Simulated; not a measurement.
# How much light does one layer of SnCl₄ absorb?

A sheet of SnCl₄, a = 5.183 Å in the plane. Its cell was built from a single layer of SnF₄, with all F replaced by Cl. The run used PBE and spin–orbit coupling, from independent transitions between the bands, on a mesh of 10 × 10 × 1 k-points, with Gaussian lines of 0.17 eV full width. The curve is for a free sheet in a vacuum, with light falling on it at a right angle.

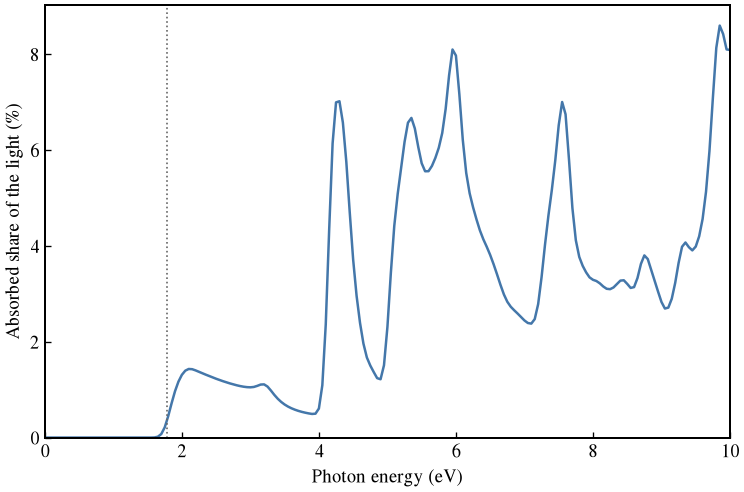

The dotted line marks the smallest vertical gap on the mesh, 1.78 eV. In the range drawn absorption is largest at the end of the plot, with 8.6 %. The first maximum lies at 2.1 eV with 1.4 %. At 3 eV it absorbs 1.0 %.

Weak waves in the curves can still stem from the k-mesh. The attraction between electron and hole, which binds excitons especially strongly in sheets, is left out. Local fields are left out too. The smallest gap of all, 1.27 eV on the mesh, is indirect; the weak absorption that sets in there needs phonons and is missing here. PBE as a rule gives too small a gap, which the missing attraction, strong in sheets, offsets in part. Whether the sheet is stable in this form isn't tested.

Unless a measurement is named, the values are calculated.

Measured cost: 4.4 min on 4 threads of Intel Xeon Platinum 8488C (Sapphire Rapids), shared host (SCF and optical response, PBE, spin-orbit, SnCl4, 5 atoms, k-mesh 7×7×1, cutoff 420 eV, dense mesh 10×10×1).
